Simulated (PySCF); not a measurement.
**O3Si3: levels of theory**

The task, for O3Si3: compare levels of theory; the runs are relaxation and vibrations and intensities.

Method: relaxation, pbe, def2-tzvp, and further levels as typed in the inputs, in PySCF 2.14.0.

## (1) The system as given

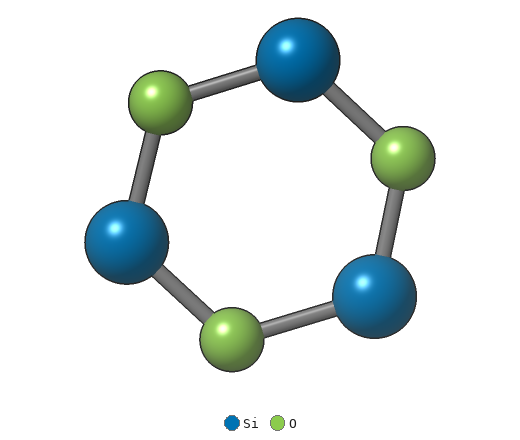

The starting structure, seen face on (silicon blue, oxygen green).

Structure file:

```xyz
6

Si    1.7349    0.0395   -0.0249
O     0.8475    1.4735   -0.0484
Si   -0.8785    1.4691    0.0225
O    -1.7226   -0.0325    0.0129
Si   -0.8671   -1.5244   -0.0119
O     0.8482   -1.5070    0.0006
```

## (2) Relaxation: O3Si3

Input file run.py:

```python
from pyscf import gto, dft
from pyscf.geomopt.geometric_solver import optimize
mol = gto.M(atom="mol.xyz", basis="def2-tzvp", verbose=4)
mf = dft.RKS(mol, xc="pbe").density_fit().run(conv_tol=1e-9)
m = optimize(mf, maxsteps=60)
print("optimised structure (A):")
for k in range(m.natm): print(m.atom_symbol(k), *(f"{x:.8f}" for x in m.atom_coords(unit="A")[k]))
```

Command:

```
$ python run.py
```

Output:

```text
0.0256  |ddm|= 0.104
  HOMO = -0.212630009539244  LUMO = -0.118662257149831  gap/eV = 2.55699
cycle= 7 E= -1093.76889450396  delta_E= -2.74e-05  |g|= 0.0238  |ddm|= 0.0241
  HOMO = -0.212588384511269  LUMO = -0.118427364421062  gap/eV = 2.56225
cycle= 8 E= -1093.76900576471  delta_E= -0.000111  |g|= 0.00193  |ddm|= 0.0126
  HOMO = -0.21281659886312  LUMO = -0.118452575504976  gap/eV = 2.56778
cycle= 9 E= -1093.76900649282  delta_E= -7.28e-07  |g|= 0.000483  |ddm|= 0.0023
  HOMO = -0.212774816229082  LUMO = -0.118491106620344  gap/eV = 2.56559
cycle= 10 E= -1093.76900655125  delta_E= -5.84e-08  |g|= 0.000198  |ddm|= 0.000762
  HOMO = -0.212781119740248  LUMO = -0.118478867410492  gap/eV = 2.56609
cycle= 11 E= -1093.76900656195  delta_E= -1.07e-08  |g|= 4.77e-05  |ddm|= 0.000261
  HOMO = -0.212781620035113  LUMO = -0.118478999671316  gap/eV = 2.56611
cycle= 12 E= -1093.76900656244  delta_E= -4.87e-10  |g|= 2.7e-05  |ddm|= 9.56e-05
  HOMO = -0.212780981360794  LUMO = -0.118479891121199  gap/eV = 2.56606
Extra cycle  E= -1093.76900656151  delta_E= 9.32e-10  |g|= 5.57e-05  |ddm|= 0.000116
converged SCF energy = -1093.76900656151
Create scanner for <class 'pyscf.df.grad.rks.Gradients'>
Create scanner for <class 'pyscf.df.df_jk.DFRKS'>

Geometry optimization cycle 1
Cartesian coordinates (Angstrom)
 Atom        New coordinates             dX        dY        dZ
  Si   1.734901   0.039522  -0.024882    0.000000  0.000000  0.000000
   O   0.847472   1.473488  -0.048382    0.000000  0.000000  0.000000
  Si  -0.878476   1.469086   0.022480    0.000000 -0.000000  0.000000
   O  -1.722638  -0.032466   0.012934    0.000000  0.000000  0.000000
  Si  -0.867125  -1.524427  -0.011933    0.000000  0.000000  0.000000
   O   0.848228  -1.507041   0.000594    0.000000  0.000000  0.000000

WARN: Mole.unit (angstrom) is changed to Bohr

New geometry
   1 Si     1.734901000000   0.039522000000  -0.024882000000 AA    3.278487743234   0.074685755895  -0.047020165431 Bohr
   2 O      0.847472000000   1.473488000000  -0.048382000000 AA    1.601489978237   2.784488767833  -0.091428729359 Bohr
   3 Si    -0.878476000000   1.469086000000   0.022480000000 AA   -1.660079047003   2.776170193433   0.042481043280 Bohr
   4 O     -1.722638000000  -0.032466000000   0.012934000000 AA   -3.255314031769  -0.061351848360   0.024441717695 Bohr
   5 Si    -0.867125000000  -1.524427000000  -0.011933000000 AA   -1.638628765763  -2.880749526892  -0.022550101844 Bohr
   6 O      0.848228000000  -1.507041000000   0.000594000000 AA    1.602918611188  -2.847894748491   0.001122497318 Bohr

******** <class 'pyscf.scf.hf.DFRKS_Scanner'> ********
method = DFRKS_Scanner
initial guess = minao
damping factor = 0
level_shift factor = 0
DIIS = <class 'pyscf.scf.diis.CDIIS'>
diis_start_cycle = 1
diis_space = 8
diis_damp = 0
SCF conv_tol = 1e-09
SCF conv_tol_grad = None
SCF max_cycles = 50
direct_scf = False
XC library pyscf.dft.libxc version 7.0.0
    S. Lehtola, C. Steigemann, M. J.T. Oliveira, and M. A.L. Marques.,  SoftwareX 7, 1–5 (2018)
XC functionals = pbe
    J. P. Perdew, K. Burke, and M. Ernzerhof.,  Phys. Rev. Lett. 77, 3865 (1996)
    J. P. Perdew, K. Burke, and M. Ernzerhof.,  Phys. Rev. Lett. 78, 1396 (1997)
    J. P. Perdew, K. Burke, and M. Ernzerhof.,  Phys. Rev. Lett. 77, 3865 (1996)
    J. P. Perdew, K. Burke, and M. Ernzerhof.,  Phys. Rev. Lett. 78, 1396 (1997)
radial grids:
    Treutler-Ahlrichs [JCP 102, 346 (1995); DOI:10.1063/1.469408] (M4) radial grids

becke partition: Becke, JCP 88, 2547 (1988); DOI:10.1063/1.454033
pruning grids: <function nwchem_prune at 0x7e70e8985b20>
grids dens level: 3
symmetrized grids: False
atomic radii adjust function: <function treutler_atomic_radii_adjust at 0x7e70e8986840>
small_rho_cutoff = 0
Set gradient conv threshold to 3.16228e-05
tot grids = 99792
init E= -1093.76900656151
  HOMO = -0.212782004047864  LUMO = -0.118478695680767  gap/eV = 2.56612
cycle= 1 E= -1093.76900655732  delta_E= 4.18e-09  |g|= 0.000119  |ddm|= 0.000239
  HOMO = -0.212780640268865  LUMO = -0.118480603361863  gap/eV = 2.56603
cycle= 2 E= -1093.76900653761  delta_E= 1.97e-08  |g|= 0.000265  |ddm|= 0.0005
  HOMO = -0.212781249199241  LUMO = -0.118479515213676  gap/eV = 2.56608
cycle= 3 E= -1093.76900656237  delta_E= -2.48e-08  |g|= 4.09e-05  |ddm|= 0.000326
  HOMO = -0.21278127182078  LUMO = -0.118479474498266  gap/eV = 2.56608
cycle= 4 E= -1093.76900656272  delta_E= -3.49e-10  |g|= 2.67e-06  |ddm|= 2.53e-05
  HOMO = -0.212781649683746  LUMO = -0.118479328855818  gap/eV = 2.56610
Extra cycle  E= -1093.76900656272  delta_E= 2.73e-12  |g|= 6.81e-06  |ddm|= 6.89e-06
converged SCF energy = -1093.76900656272

******** <class 'pyscf.grad.rhf.Gradients_Scanner'> for <class 'pyscf.scf.hf.DFRKS_Scanner'> ********
unit = Eh/Bohr
grid_response = False
--------------- DFRKS_Scanner gradients ---------------
         x                y                z
0 Si    -0.0294079040     0.0219275568     0.0000926030
1 O     0.0260050855     0.0308186634    -0.0006986434
2 Si     0.0205560795    -0.0269658583    -0.0006755842
3 O    -0.0457165301    -0.0054515734     0.0005627729
4 Si     0.0122055517     0.0314990560     0.0003665190
5 O     0.0161207479    -0.0518953036     0.0003798758
----------------------------------------------
cycle 1: E = -1093.76900656  dE = -1093.77  norm(grad) = 0.10167

Geometry optimization cycle 2
Cartesian coordinates (Angstrom)
 Atom        New coordinates             dX        dY        dZ
  Si   1.787229   0.020229  -0.025627    0.052328 -0.019293 -0.000745
   O   0.799660   1.395789  -0.049969   -0.047812 -0.077699 -0.001587
  Si  -0.914040   1.525433   0.026785   -0.035564  0.056347  0.004305
   O  -1.629924  -0.025555   0.011629    0.092714  0.006911 -0.001305
  Si  -0.880912  -1.569467  -0.016718   -0.013787 -0.045040 -0.004785
   O   0.815397  -1.423983   0.002963   -0.032831  0.083058  0.002369
New geometry
   1 Si     1.787228959390   0.020228531042  -0.025627077765 AA    3.377373255139   0.038226383572  -0.048428158349 Bohr
   2 O      0.799660261627   1.395788818013  -0.049968712234 AA    1.511138887174   2.637658593775  -0.094427180919 Bohr
   3 Si    -0.914040294542   1.525433348081   0.026784594509 AA   -1.727285823502   2.882651249151   0.050615547979 Bohr
   4 O     -1.629923717516  -0.025555290227   0.011628707051 AA   -3.080109430038  -0.048292499563   0.021975071509 Bohr
   5 Si    -0.880912200799  -1.569466710506  -0.016718474622 AA   -1.664682799299  -2.965862244478  -0.031593338256 Bohr
   6 O      0.815396847745  -1.423982952176   0.002962945394 AA    1.540876725071  -2.690937785662   0.005599155316 Bohr

******** <class 'pyscf.scf.hf.DFRKS_Scanner'> ********
method = DFRKS_Scanner
initial guess = minao
damping factor = 0
level_shift factor = 0
DIIS = <class 'pyscf.scf.diis.CDIIS'>
diis_start_cycle = 1
diis_space = 8
diis_damp = 0
SCF conv_tol = 1e-09
SCF conv_tol_grad = None
SCF max_cycles = 50
direct_scf = False
XC library pyscf.dft.libxc version 7.0.0
    S. Lehtola, C. Steigemann, M. J.T. Oliveira, and M. A.L. Marques.,  SoftwareX 7, 1–5 (2018)
XC functionals = pbe
    J. P. Perdew, K. Burke, and M. Ernzerhof.,  Phys. Rev. Lett. 77, 3865 (1996)
    J. P. Perdew, K. Burke, and M. Ernzerhof.,  Phys. Rev. Lett. 78, 1396 (1997)
    J. P. Perdew, K. Burke, and M. Ernzerhof.,  Phys. Rev. Lett. 77, 3865 (1996)
    J. P. Perdew, K. Burke, and M. Ernzerhof.,  Phys. Rev. Lett. 78, 1396 (1997)
radial grids:
    Treutler-Ahlrichs [JCP 102, 346 (1995); DOI:10.1063/1.469408] (M4) radial grids

becke partition: Becke, JCP 88, 2547 (1988); DOI:10.1063/1.454033
pruning grids: <function nwchem_prune at 0x7e70e8985b20>
grids dens level: 3
symmetrized grids: False
atomic radii adjust function: <function treutler_atomic_radii_adjust at 0x7e70e8986840>
small_rho_cutoff = 0
Set gradient conv threshold to 3.16228e-05
tot grids = 99792
init E= -1093.78838557583
  HOMO = -0.213105267281632  LUMO = -0.110624161412642  gap/eV = 2.78865
cycle= 1 E= -1093.79442910097  delta_E= -0.00604  |g|= 0.0752  |ddm|= 0.297
[... 749 lines left out ...]
  HOMO = -0.222358382749962  LUMO = -0.109842982487762  gap/eV = 3.06170
cycle= 6 E= -1093.80500015494  delta_E= -5.28e-10  |g|= 1.34e-05  |ddm|= 5.62e-05
  HOMO = -0.222359071967242  LUMO = -0.109843467298871  gap/eV = 3.06171
Extra cycle  E= -1093.80500015479  delta_E= 1.47e-10  |g|= 2.81e-05  |ddm|= 3.71e-05
converged SCF energy = -1093.80500015479

******** <class 'pyscf.grad.rhf.Gradients_Scanner'> for <class 'pyscf.scf.hf.DFRKS_Scanner'> ********
unit = Eh/Bohr
grid_response = False
--------------- DFRKS_Scanner gradients ---------------
         x                y                z
0 Si     0.0000858838     0.0000926263    -0.0000489885
1 O     0.0001540350    -0.0000084978     0.0001009363
2 Si    -0.0001231690     0.0000063492    -0.0000927057
3 O    -0.0000569503     0.0001982625     0.0000135757
4 Si     0.0001167342    -0.0001286359     0.0000227440
5 O    -0.0000205674    -0.0001381344    -0.0000507377
----------------------------------------------
cycle 11: E = -1093.80500015  dE = 5.78737e-07  norm(grad) = 0.000414311

Geometry optimization cycle 12
Cartesian coordinates (Angstrom)
 Atom        New coordinates             dX        dY        dZ
  Si   1.758685   0.001509  -0.018778   -0.010830 -0.000862  0.004072
   O   0.692428   1.308809  -0.004166   -0.010491 -0.001663  0.002906
  Si  -0.980019   1.542723  -0.000616   -0.010819 -0.001628  0.002063
   O  -1.579339  -0.034309   0.021551   -0.010432 -0.001101  0.002648
  Si  -0.945036  -1.599507   0.031338   -0.010391 -0.001370  0.005439
   O   0.720149  -1.330181  -0.004016   -0.011130 -0.001087  0.003254
New geometry
   1 Si     1.758684707329   0.001508958209  -0.018778000065 AA    3.323432436313   0.002851517749  -0.035485277290 Bohr
   2 O      0.692428003801   1.308808902482  -0.004165984858 AA    1.308499288163   2.473290375084  -0.007872570421 Bohr
   3 Si    -0.980018998045   1.542722750649  -0.000615510707 AA   -1.851967503176   2.915323484861  -0.001163146662 Bohr
   4 O     -1.579339064181  -0.034308955752   0.021550800216 AA   -2.984518289129  -0.064834529991   0.040725110173 Bohr
   5 Si    -0.945036111970  -1.599507230783   0.031338465440 AA   -1.785859429447  -3.022630600440   0.059221116846 Bohr
   6 O      0.720148935382  -1.330181036714  -0.004015626588 AA    1.360884256770  -2.513677855479  -0.007588434470 Bohr

******** <class 'pyscf.scf.hf.DFRKS_Scanner'> ********
method = DFRKS_Scanner
initial guess = minao
damping factor = 0
level_shift factor = 0
DIIS = <class 'pyscf.scf.diis.CDIIS'>
diis_start_cycle = 1
diis_space = 8
diis_damp = 0
SCF conv_tol = 1e-09
SCF conv_tol_grad = None
SCF max_cycles = 50
direct_scf = False
XC library pyscf.dft.libxc version 7.0.0
    S. Lehtola, C. Steigemann, M. J.T. Oliveira, and M. A.L. Marques.,  SoftwareX 7, 1–5 (2018)
XC functionals = pbe
    J. P. Perdew, K. Burke, and M. Ernzerhof.,  Phys. Rev. Lett. 77, 3865 (1996)
    J. P. Perdew, K. Burke, and M. Ernzerhof.,  Phys. Rev. Lett. 78, 1396 (1997)
    J. P. Perdew, K. Burke, and M. Ernzerhof.,  Phys. Rev. Lett. 77, 3865 (1996)
    J. P. Perdew, K. Burke, and M. Ernzerhof.,  Phys. Rev. Lett. 78, 1396 (1997)
radial grids:
    Treutler-Ahlrichs [JCP 102, 346 (1995); DOI:10.1063/1.469408] (M4) radial grids

becke partition: Becke, JCP 88, 2547 (1988); DOI:10.1063/1.454033
pruning grids: <function nwchem_prune at 0x7e70e8985b20>
grids dens level: 3
symmetrized grids: False
atomic radii adjust function: <function treutler_atomic_radii_adjust at 0x7e70e8986840>
small_rho_cutoff = 0
Set gradient conv threshold to 3.16228e-05
tot grids = 99792
init E= -1093.80518248592
  HOMO = -0.222264261134124  LUMO = -0.109725600199646  gap/eV = 3.06233
cycle= 1 E= -1093.804998884  delta_E= 0.000184  |g|= 0.000998  |ddm|= 0.00505
  HOMO = -0.222370447438313  LUMO = -0.109857821153769  gap/eV = 3.06162
cycle= 2 E= -1093.80499816473  delta_E= 7.19e-07  |g|= 0.00183  |ddm|= 0.0033
  HOMO = -0.222353340599912  LUMO = -0.109830359289321  gap/eV = 3.06191
cycle= 3 E= -1093.80499921131  delta_E= -1.05e-06  |g|= 0.000378  |ddm|= 0.002
  HOMO = -0.222351401470096  LUMO = -0.109826675370983  gap/eV = 3.06195
cycle= 4 E= -1093.80499923599  delta_E= -2.47e-08  |g|= 0.000137  |ddm|= 0.000303
  HOMO = -0.222351157579414  LUMO = -0.10982443757206  gap/eV = 3.06201
cycle= 5 E= -1093.80499923999  delta_E= -4.01e-09  |g|= 3.95e-05  |ddm|= 0.00012
  HOMO = -0.22234998277672  LUMO = -0.109823992924162  gap/eV = 3.06199
cycle= 6 E= -1093.8049992403  delta_E= -3.04e-10  |g|= 1.78e-05  |ddm|= 3.56e-05
  HOMO = -0.222351148964942  LUMO = -0.109824716517407  gap/eV = 3.06200
Extra cycle  E= -1093.80499923999  delta_E= 3.13e-10  |g|= 4.32e-05  |ddm|= 4.07e-05
converged SCF energy = -1093.80499923999

******** <class 'pyscf.grad.rhf.Gradients_Scanner'> for <class 'pyscf.scf.hf.DFRKS_Scanner'> ********
unit = Eh/Bohr
grid_response = False
--------------- DFRKS_Scanner gradients ---------------
         x                y                z
0 Si    -0.0000421741     0.0003481733    -0.0000226391
1 O     0.0003548714    -0.0002457393     0.0000821304
2 Si    -0.0002207178    -0.0001528066    -0.0000711276
3 O     0.0000307157     0.0003792605    -0.0000145183
4 Si     0.0002891440    -0.0001404785     0.0000514776
5 O    -0.0002561894    -0.0001659765    -0.0000780565
----------------------------------------------
cycle 12: E = -1093.80499924  dE = 9.14805e-07  norm(grad) = 0.000862533

Geometry optimization cycle 13
Cartesian coordinates (Angstrom)
 Atom        New coordinates             dX        dY        dZ
  Si   1.756416   0.001113  -0.017846   -0.002269 -0.000396  0.000932
   O   0.690129   1.308530  -0.004091   -0.002299 -0.000279  0.000075
  Si  -0.982082   1.542385   0.000423   -0.002063 -0.000338  0.001038
   O  -1.581460  -0.034773   0.022231   -0.002121 -0.000464  0.000681
  Si  -0.947417  -1.599759   0.031814   -0.002381 -0.000252  0.000476
   O   0.717848  -1.330248  -0.002727   -0.002301 -0.000067  0.001288
New geometry
   1 Si     1.756416114983   0.001112852950  -0.017846249392 AA    3.319145418091   0.002102987293  -0.033724523702 Bohr
   2 O      0.690129127593   1.308529955870  -0.004090735020 AA    1.304155041735   2.472763242384  -0.007730368836 Bohr
   3 Si    -0.982082200590   1.542385245018   0.000422744819 AA   -1.855866390924   2.914685691654   0.000798871928 Bohr
   4 O     -1.581460059731  -0.034772547470   0.022231312943 AA   -2.988526389831  -0.065710591372   0.042011092852 Bohr
   5 Si    -0.947416957590  -1.599758875551   0.031814096777 AA   -1.790358575614  -3.023106140134   0.060119929808 Bohr
   6 O      0.717848093331  -1.330248063812  -0.002727139772 AA    1.356536295436  -2.513804518337  -0.005153547273 Bohr

******** <class 'pyscf.scf.hf.DFRKS_Scanner'> ********
method = DFRKS_Scanner
initial guess = minao
damping factor = 0
level_shift factor = 0
DIIS = <class 'pyscf.scf.diis.CDIIS'>
diis_start_cycle = 1
diis_space = 8
diis_damp = 0
SCF conv_tol = 1e-09
SCF conv_tol_grad = None
SCF max_cycles = 50
direct_scf = False
XC library pyscf.dft.libxc version 7.0.0
    S. Lehtola, C. Steigemann, M. J.T. Oliveira, and M. A.L. Marques.,  SoftwareX 7, 1–5 (2018)
XC functionals = pbe
    J. P. Perdew, K. Burke, and M. Ernzerhof.,  Phys. Rev. Lett. 77, 3865 (1996)
    J. P. Perdew, K. Burke, and M. Ernzerhof.,  Phys. Rev. Lett. 78, 1396 (1997)
    J. P. Perdew, K. Burke, and M. Ernzerhof.,  Phys. Rev. Lett. 77, 3865 (1996)
    J. P. Perdew, K. Burke, and M. Ernzerhof.,  Phys. Rev. Lett. 78, 1396 (1997)
radial grids:
    Treutler-Ahlrichs [JCP 102, 346 (1995); DOI:10.1063/1.469408] (M4) radial grids

becke partition: Becke, JCP 88, 2547 (1988); DOI:10.1063/1.454033
pruning grids: <function nwchem_prune at 0x7e70e8985b20>
grids dens level: 3
symmetrized grids: False
atomic radii adjust function: <function treutler_atomic_radii_adjust at 0x7e70e8986840>
small_rho_cutoff = 0
Set gradient conv threshold to 3.16228e-05
tot grids = 99792
init E= -1093.80507023008
  HOMO = -0.222311153491378  LUMO = -0.109782014319619  gap/eV = 3.06207
cycle= 1 E= -1093.80499978634  delta_E= 7.04e-05  |g|= 0.000335  |ddm|= 0.00189
  HOMO = -0.222362174028584  LUMO = -0.10983295696206  gap/eV = 3.06208
cycle= 2 E= -1093.80499972418  delta_E= 6.22e-08  |g|= 0.00061  |ddm|= 0.000978
  HOMO = -0.222347000545635  LUMO = -0.109821750384886  gap/eV = 3.06197
cycle= 3 E= -1093.80499981959  delta_E= -9.54e-08  |g|= 0.000135  |ddm|= 0.000533
  HOMO = -0.22234810149682  LUMO = -0.109820561840994  gap/eV = 3.06203
cycle= 4 E= -1093.80499982328  delta_E= -3.69e-09  |g|= 2.88e-05  |ddm|= 0.000121
  HOMO = -0.222347249240541  LUMO = -0.109819836381053  gap/eV = 3.06203
cycle= 5 E= -1093.80499982348  delta_E= -2e-10  |g|= 1.37e-05  |ddm|= 3.49e-05
  HOMO = -0.222347444917444  LUMO = -0.109819751034576  gap/eV = 3.06203
Extra cycle  E= -1093.80499982324  delta_E= 2.41e-10  |g|= 3.76e-05  |ddm|= 2.98e-05
converged SCF energy = -1093.80499982324

******** <class 'pyscf.grad.rhf.Gradients_Scanner'> for <class 'pyscf.scf.hf.DFRKS_Scanner'> ********
unit = Eh/Bohr
grid_response = False
--------------- DFRKS_Scanner gradients ---------------
         x                y                z
0 Si    -0.0000662664     0.0002926511    -0.0000180111
1 O     0.0002798615    -0.0002334574     0.0000741416
2 Si    -0.0001418115    -0.0001470458    -0.0000640262
3 O     0.0000729998     0.0002709933    -0.0000171771
4 Si     0.0002350940    -0.0000710719     0.0000515716
5 O    -0.0002237260    -0.0000899618    -0.0000787199
----------------------------------------------
cycle 13: E = -1093.80499982  dE = -5.83255e-07  norm(grad) = 0.000693469
optimised structure (A):
Si 1.75641611 0.00111285 -0.01784625
O 0.69012913 1.30852996 -0.00409074
Si -0.98208220 1.54238525 0.00042274
O -1.58146006 -0.03477255 0.02223131
Si -0.94741696 -1.59975888 0.03181410
O 0.71784809 -1.33024806 -0.00272714
```

Wall time 3.3 min (2 threads of Intel Xeon Platinum 8259CL at 2.50GHz (Skylake/Cascade Lake), shared host).

(Part 1 of 4 ends here.)
